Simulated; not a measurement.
# Geometry relaxation, with input and output: PtHSe$_{2}$ (part 1 of 3)

System: PtHSe$_{2}$ (slab, 4 atoms in the cell).
Method: DFT PBE+D3(BJ), scalar-relativistic, plane waves, PAW, PAW set soft_1, spin-polarised.

The structure derives from an entry of the Crystallography Open Database. The input holds or restrains some coordinates. Figures and captions count atoms from 1; the log counts them from 0 in places.

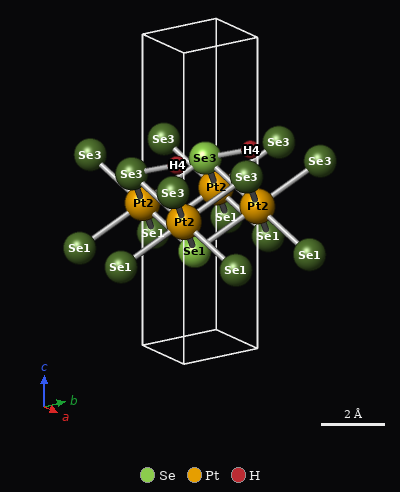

*The structure as given in the input (ball-and-stick view of the cell of the calculation, with the vacuum cut short, seen slightly off an axis; neighbours outside the cell are drawn fainter; atoms are numbered from 1 in the order of the input).*

### Key numbers

| quantity | value |
| --- | --- |
| outcome | converged under the restraints of the input |
| electrons treated | 51 |
| free energy | −23479.0937 eV |
| work function, top face | 4.13 eV |
| work function, bottom face | 4.69 eV |
| Fermi energy | 0.672 eV |
| gap on the k-point mesh | none (metallic) |
| net moment of the cell | 0.00 μB |
| integrated absolute moment | 0.00 μB |
| final volume | 215.99 Å³ |
| work function (upper face) | 4.13 eV |
| largest force (length of the vector) at the end, held atoms and coordinates included | 1.226 eV/Å |
| hardware | 1 thread of AMD EPYC (Zen 3), 32 GiB of memory available, shared host |
| wall time | 3.3 min |
| peak memory | 0.79 GiB |

The program warns: some starting moments were not kept. Spin–orbit coupling is left out, which matters for Pt.

### Input
```yaml
crystal:
  lattice:
    - [3.7070357995, 0.0, 0.0]
    - [-1.8535178998, 3.210387175, 0.0]
    - [0.0, 0.0, 18.1490807022]
  atoms:
    - { symbol: Se, position: [0.6666666667, 0.3333333333, 0.220396838] }
    - { symbol: Pt, position: [0.0, 0.0, 0.2933779643] }
    - { symbol: Se, position: [0.3333333333, 0.6666666667, 0.3663590907] }
    - { symbol: H, position: [0.8333333333, 1.0, 0.388803442], spin: 1.0 }
basis:
  ecutwfc: 420
kpoints:
  mp_grid: { grid: [9, 9, 1] }
hamiltonian:
  xc: pbe
  pseudopotentials: { kind: paw, paw: { folder: soft_1 } }
  dispersion: d3bj
scf:
  occupations: { method: gaussian, width: 0.05 }
output:
  forces: true
  eigenvalues: true
  populations: true
magnetization:
  spin_polarized: true
relax:
  adjacent_minimum: "off"
  f_tol: 0.025
  max_steps: 16
  constraints: [{ sites: [0, 1, 2] }, { sites: [3], fix: xy }]
efield:
  axis: 3
  dipole_correction: true
  ramp_width: 0.04
```

Run as:
```bash
dft run input.yaml --threads 1 --pin off --max-ram 3072MiB --backend cpu --events-out ev --progress --plain --runs-dir out
```

### What the program printed
```
Engine: dft, x86_64-unknown-linux-gnu
Pseudopotentials: kind: paw
Pseudopotential: Se, paw, valence charge 16, recommended cutoff 420 eV (normal), [file]
Pseudopotential: Pt, paw, valence charge 18, recommended cutoff 420 eV (normal), [file]
Pseudopotential: H, paw, valence charge 1, recommended cutoff 420 eV (normal), [file]
Functional definition: PBE
  parameter kappa = 0.804
  parameter beta = 0.06672455060314922
  exchange = pbe_x(kappa = kappa, mu = beta*pi^2/3)
  correlation = pbe_c(beta = beta)
Crystal: 4 atoms, lattice volume = 215.993 Å³
Basis set: ecut = 420 eV, 4225 PW (Γ), exchange–correlation on 50×50×250 points (8 copies of the dense FFT grid, shifted against one another)
Bands: 32, of which v1, the nominal top of the filled ones, is band 26 counted from 1 (25 counted from 0)
Symmetry: 1 space group operations
k-points: 41 of 81 (time reversal used)
Non-local potential: Se, projectors of the file, l = 0: 2, l = 1: 2, l = 2: 3, l = 3: 1
Non-local potential: Pt, projectors of the file, l = 0: 3, l = 1: 2, l = 2: 2, l = 3: 1
Non-local potential: H, projectors of the file, l = 0: 2, l = 1: 1
PAW form: soft (Blöchl's): semilocal exchange-correlation on the pseudo side does not see the compensation charge
PAW one-centre angular grid: Se, 590 points (default); XC on 64 Gauss nodes
PAW one-centre angular grid: Pt, 590 points (default); XC on 64 Gauss nodes
PAW one-centre angular grid: H, 110 points (default); XC on 64 Gauss nodes
Initial density: superposition of atomic densities (neutral atoms: chi_scale 0, normalization atom)
Starting moments: Σ|m| = 1 μB on 1 of 4 sites
Initial wavefunctions: pseudopotential atomic-orbital guess
Functional: x = pbe(κ = 0.804, μ = 0.2195149727645171), c = pbe(β = 0.06672455060314922)
SCF iter   1: F=—  HF=-23479.170144 eV  |F-HF|=—  |Δ(HF+E_count)|=         —  Δρ=2.32e-2 (↑1.89e-2 ↓2.32e-2)  dr2=3.78e0  dr2_m=1.60e-1  M=0.413 μB ∫|m|=0.481 μB  β_m=0.30  ethr=3.10e-3  p=-0.000 e·Å  D=-1.16e-5 V/Å  ΔV_dip=0.00 eV  dr2_dipole=3.88e-2  V_vac-E_F(+/−)=4.23/4.23 eV  ⟨swp⟩=8.7  Hψ=12827  notcnv=0  defer=3
efield: sawtooth ramp at fractional position 0.7846 (placed from the atoms, in the widest stretch of the axis that holds none; the zero of the levels goes with the place), width 0.0400; the density the first Hamiltonian is built on has a dipole p = -0.000 e·Å; the dipole correction subtracts the counter field D = -1.16e-5 V/Å, which shifts the + side's vacuum level by +0.00 eV against the − side's; the planar-averaged density in the ramp window peaks in size at 8.3e-6 e/Å³
preconditioner: auto → LDOS  [metal: Δε(μ)=0.012 eV  Ē_g=10.057 eV  σ=0.050 eV  W_gap=0.14  n_scr=42 (ndim 8)  ℏωp=12.1 eV  f_vac=0.663  D(μ)=1.82/eV (n_scr^D=6)]
spin=Collinear: LDOS preconditioning applied to the charge; magnetization (m = ρ↑ − ρ↓) channel mixes plain (no charge-response kernel on spin).
SCF iter   2: F=—  HF=-23479.089604 eV  |F-HF|=—  |Δ(HF+E_count)|=   8.05e-2  Δρ=1.74e-2 (↑1.35e-2 ↓1.74e-2)  dr2=1.92e0  dr2_m=1.12e-1  M=0.351 μB ∫|m|=0.406 μB  β_m=0.30  ethr=3.10e-3  p=0.011 e·Å  D=9.51e-3 V/Å  ΔV_dip=-0.17 eV  dr2_dipole=1.38e-2  V_vac-E_F(+/−)=4.15/4.32 eV  ⟨swp⟩=2.5  Hψ=4105  notcnv=0  defer=138  κ⁻¹=1.0e0(r=1)
SCF iter   3: F=—  HF=-23478.905199 eV  |F-HF|=—  |Δ(HF+E_count)|=   1.84e-1  Δρ=7.93e-3 (↑6.54e-3 ↓7.93e-3)  dr2=8.44e-2  dr2_m=7.74e-2  M=0.311 μB ∫|m|=0.361 μB  β_m=0.30  ethr=3.10e-3  p=0.034 e·Å  D=2.87e-2 V/Å  ΔV_dip=-0.52 eV  dr2_dipole=7.89e-5  V_vac-E_F(+/−)=3.97/4.49 eV  ⟨swp⟩=2.0  Hψ=3626  notcnv=0  defer=138  κ⁻¹=6.4e-3(r=2)
SCF iter   4: F=—  HF=-23478.967916 eV  |F-HF|=—  |Δ(HF+E_count)|=   6.27e-2  Δρ=5.92e-3 (↑4.71e-3 ↓5.92e-3)  dr2=2.39e-2  dr2_m=5.07e-2  M=0.271 μB ∫|m|=0.314 μB  β_m=0.30  ethr=1.65e-4  p=0.035 e·Å  D=2.96e-2 V/Å  ΔV_dip=-0.54 eV  dr2_dipole=6.63e-5  V_vac-E_F(+/−)=4.04/4.57 eV  ⟨swp⟩=2.5  Hψ=4546  notcnv=0  defer=135  κ⁻¹=3.5e-3(r=3)
SCF iter   5: F=—  HF=-23479.012249 eV  |F-HF|=—  |Δ(HF+E_count)|=   4.43e-2  Δρ=4.55e-3 (↑3.85e-3 ↓4.55e-3)  dr2=6.60e-3  dr2_m=3.38e-2  M=0.222 μB ∫|m|=0.261 μB  β_m=0.30  ethr=4.69e-5  p=0.038 e·Å  D=3.15e-2 V/Å  ΔV_dip=-0.57 eV  dr2_dipole=3.28e-4  V_vac-E_F(+/−)=4.07/4.64 eV  ⟨swp⟩=2.0  Hψ=3746  notcnv=0  defer=135  κ⁻¹=2.9e-4(r=4)
SCF iter   6: F=—  HF=-23479.040591 eV  |F-HF|=—  |Δ(HF+E_count)|=   2.83e-2  Δρ=3.66e-3 (↑3.13e-3 ↓3.66e-3)  dr2=3.37e-3  dr2_m=2.25e-2  M=0.182 μB ∫|m|=0.218 μB  β_m=0.30  ethr=1.29e-5  p=0.038 e·Å  D=3.19e-2 V/Å  ΔV_dip=-0.58 eV  dr2_dipole=3.44e-4  V_vac-E_F(+/−)=4.09/4.67 eV  ⟨swp⟩=2.0  Hψ=3896  notcnv=0  defer=135  κ⁻¹=3.9e-5(r=5)
SCF iter   7: F=—  HF=-23479.057924 eV  |F-HF|=—  |Δ(HF+E_count)|=   1.73e-2  Δρ=2.84e-3 (↑2.67e-3 ↓2.84e-3)  dr2=5.67e-4  dr2_m=1.50e-2  M=0.151 μB ∫|m|=0.183 μB  β_m=0.30  ethr=6.62e-6  p=0.038 e·Å  D=3.16e-2 V/Å  ΔV_dip=-0.57 eV  dr2_dipole=1.06e-4  V_vac-E_F(+/−)=4.11/4.68 eV  ⟨swp⟩=2.1  Hψ=3849  notcnv=0  defer=135  κ⁻¹=3.9e-6(r=6)
SCF iter   8: F=—  HF=-23479.068931 eV  |F-HF|=—  |Δ(HF+E_count)|=   1.10e-2  Δρ=2.29e-3 (↑2.23e-3 ↓2.29e-3)  dr2=1.64e-4  dr2_m=1.01e-2  M=0.124 μB ∫|m|=0.153 μB  β_m=0.55  ethr=1.11e-6  p=0.037 e·Å  D=3.12e-2 V/Å  ΔV_dip=-0.57 eV  dr2_dipole=2.22e-5  V_vac-E_F(+/−)=4.11/4.68 eV  ⟨swp⟩=2.9  Hψ=4088  notcnv=0  defer=135
Mixer restart at iter 8: flushing history
spin-set hold released at iteration 8 (site moments contracting): the magnetisation degrees of freedom join the quasi-Newton model from the next iteration; the mixer history was flushed
SCF iter   9: F=—  HF=-23479.081068 eV  |F-HF|=—  |Δ(HF+E_count)|=   1.21e-2  Δρ=1.57e-3 (↑1.50e-3 ↓1.57e-3)  dr2=1.08e-4  dr2_m=4.64e-3  M=0.081 μB ∫|m|=0.103 μB  β_m=0.61  ethr=3.22e-7  p=0.037 e·Å  D=3.12e-2 V/Å  ΔV_dip=-0.57 eV  dr2_dipole=1.19e-5  V_vac-E_F(+/−)=4.11/4.68 eV  ⟨swp⟩=3.0  Hψ=4421  notcnv=0  defer=135
density mixer auto → msr1: a metal under ldos (density of states about μ 0.94 of a free-electron gas's, 42 screened modes)
SCF iter  10: F=—  HF=-23479.091528 eV  |F-HF|=—  |Δ(HF+E_count)|=   1.05e-2  Δρ=2.46e-4 (↑2.46e-4 ↓2.17e-4)  dr2=1.66e-5  dr2_m=1.04e-4  M=0.008 μB ∫|m|=0.014 μB  β_m=0.74  ethr=2.11e-7  p=0.037 e·Å  D=3.10e-2 V/Å  ΔV_dip=-0.56 eV  dr2_dipole=1.58e-6  V_vac-E_F(+/−)=4.11/4.68 eV  ⟨swp⟩=4.2  Hψ=6700  notcnv=0  defer=133
SCF iter  11: F=—  HF=-23479.091778 eV  |F-HF|=—  |Δ(HF+E_count)|=   2.50e-4  Δρ=1.23e-4 (↑1.08e-4 ↓1.23e-4)  dr2=7.65e-6  dr2_m=2.45e-5  M=0.006 μB ∫|m|=0.009 μB  β_m=0.75  ethr=3.06e-8  p=0.037 e·Å  D=3.08e-2 V/Å  ΔV_dip=-0.56 eV  dr2_dipole=2.82e-9  V_vac-E_F(+/−)=4.12/4.67 eV  ⟨swp⟩=14.3  Hψ=14260  notcnv=0
SCF iter  12: F=—  HF=-23479.091816 eV  |F-HF|=—  |Δ(HF+E_count)|=   3.84e-5  Δρ=4.24e-5 (↑3.66e-5 ↓4.24e-5)  dr2=9.32e-7  dr2_m=2.96e-6  M=0.002 μB ∫|m|=0.003 μB  β_m=0.82  ethr=1.50e-8  p=0.037 e·Å  D=3.08e-2 V/Å  ΔV_dip=-0.56 eV  dr2_dipole=1.01e-7  V_vac-E_F(+/−)=4.12/4.67 eV  ⟨swp⟩=10.1  Hψ=12376  notcnv=0
SCF iter  13: F=—  HF=-23479.091820 eV  |F-HF|=—  |Δ(HF+E_count)|=   3.99e-6  Δρ=1.18e-5 (↑1.18e-5 ↓1.11e-5)  dr2=9.92e-8  dr2_m=2.41e-7  M=0.001 μB ∫|m|=0.001 μB  β_m=0.91  ethr=1.83e-9  p=0.037 e·Å  D=3.08e-2 V/Å  ΔV_dip=-0.56 eV  dr2_dipole=4.21e-9  V_vac-E_F(+/−)=4.12/4.67 eV  ⟨swp⟩=7.8  Hψ=10176  notcnv=0
SCF iter  14: F=—  HF=-23479.091821 eV  |F-HF|=—  |Δ(HF+E_count)|=   4.47e-7  Δρ=2.82e-6 (↑2.77e-6 ↓2.82e-6)  dr2=3.89e-8  dr2_m=8.45e-9  M=0.000 μB ∫|m|=0.000 μB  β_m=0.85  ethr=1.94e-10  p=0.037 e·Å  D=3.08e-2 V/Å  ΔV_dip=-0.56 eV  dr2_dipole=7.84e-12  V_vac-E_F(+/−)=4.12/4.67 eV  ⟨swp⟩=5.6  Hψ=7898  notcnv=0
SCF iter  15: F=-23479.091821 eV  HF=-23479.091821 eV  |F-HF|=1.06e-9  |Δ(HF+E_count)|=   7.00e-9  Δρ=1.01e-6 (↑1.01e-6 ↓9.60e-7)  dr2=2.58e-9  dr2_m=1.55e-9  M=0.000 μB ∫|m|=0.000 μB  ethr=7.63e-11  p=0.037 e·Å  D=3.08e-2 V/Å  ΔV_dip=-0.56 eV  dr2_dipole=1.68e-10  V_vac-E_F(+/−)=4.12/4.68 eV  ⟨swp⟩=4.4  Hψ=6501  notcnv=0
WARN: the starting moments were not kept: the SCF closed with an absolute magnetisation of 7.5e-5 μB, where they sum to 1 μB in size (1 site). That is at most 0.1 of that sum. Measured as dr2_m measures the in/out step, that magnetisation stands 7.0e-10 eV from none, at or under the dr2_threshold of 1.6e-5 eV: it is no larger than a step whose dr2_m would equal this threshold. The system may hold no moment; this SCF shows only that its start led to no more than that. To try another start: raise the starting moments (crystal.atoms[].spin, magnetization.per_species, magnetization.initial_magnetization, or on a non-collinear deck that types none of these the spinor_matrix: blocks that start its atoms; where the total moment is fixed, keep their sum and leave initial_magnetization as it is; typed ones take the place of any that the run laid by itself, positive ones on a crystal's lanthanoids without a Hubbard term where scf.initial_density.shell_occupations: [] is typed) or, if the notice of its spin-set hold's release reads "site moments contracting" or "site moments show no strong build", lengthen the hold (scf.mixing.spin_hold: { on: { confirm: 4 } }). Each may lead to a state that holds a moment. A second SCF, from the converged charge density, with the starting moments and any scf.initial_density.shell_occupations laid on it anew, would have followed, and was not run: the deck does not ask for one (magnetization.retry_lost_moments is false, the default). To let it run, set magnetization.retry_lost_moments: true and run the deck again, where that key's refused combinations let it; where memory then withholds it, that run's warning says so.
SCF 1 converged in 15 iterations: F = -23479.091821 eV  dr2 = 2.58e-9
  greatest PAW one-centre occupation: 1.000 electrons in one spin orbital (limit 2), on the Pt atom at site 1 (counted from 0), in its partial waves of l = 0
relax step   1: F+E_penalty+E_count = -23479.09182066 eV  Δ(F+E_penalty+E_count) = +0.000e0 eV  max|allowed force component| = 9.425e-2 eV/Å  Δτ_max = 0.0000 Å  (15 SCF iters, dr2 threshold 1.56e-5 eV, accepted)
Initial density: handed on by an earlier stage of this run
Starting moments: Σ|m| = 1 μB on 1 of 4 sites; this step starts from the density that it was given
Initial wavefunctions: those handed on with the density
iter 1 solved again at ethr=3.83e-7 eV; its pass at ethr=3.10e-3 eV (dr2=1.95e-4 eV) is discarded
```
